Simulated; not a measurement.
# Neighbours in Cs₂InAgCl₆, shell by shell

Cs₂InAgCl₆ (space group Fm3̄m, No. 225), a = 10.510 Å. This is the relaxed structure, by PBE with D3(BJ) dispersion.

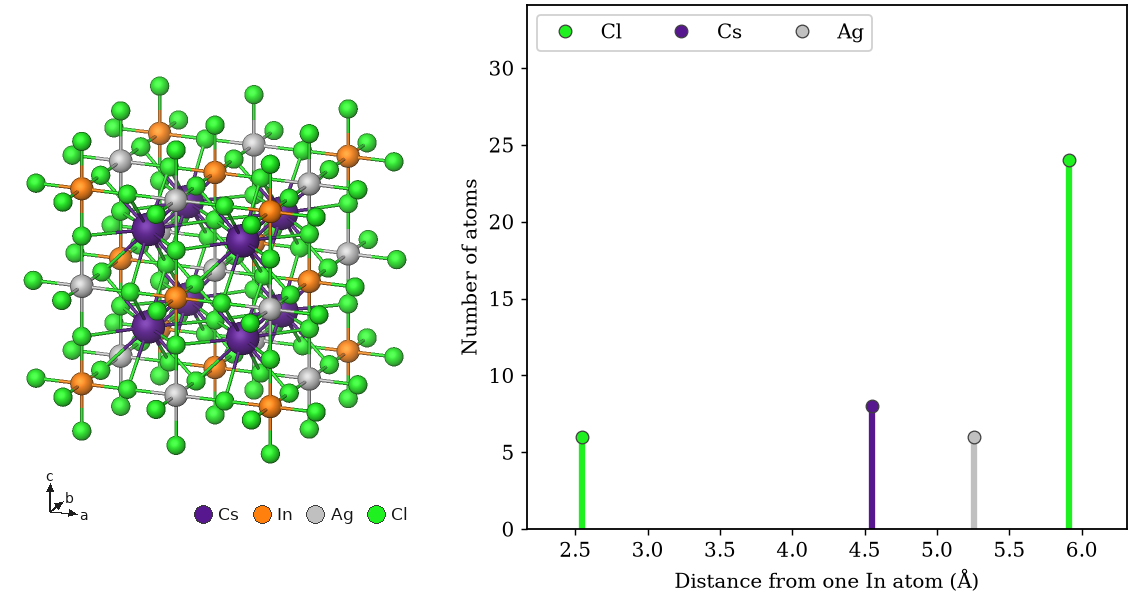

Counting outward from one In, the atoms come in shells: 6 Cl at 2.55 Å, 8 Cs at 4.55 Å, 6 Ag at 5.26 Å and 24 Cl at 5.91 Å. These are the distances at which a pair distribution function of the crystal peaks.

```
distance (Å)  element  atoms
       2.550       Cl      6
       4.551       Cs      8
       5.255       Ag      6
       5.911       Cl     24
```

Cost of the run (cell relaxation, PBE+D3(BJ), Cs2InAgCl6, 10 atoms, k-mesh 4×4×4, cutoff 420 eV): 6.3 s of wall time on 8 threads of Arm Neoverse V2, shared host.
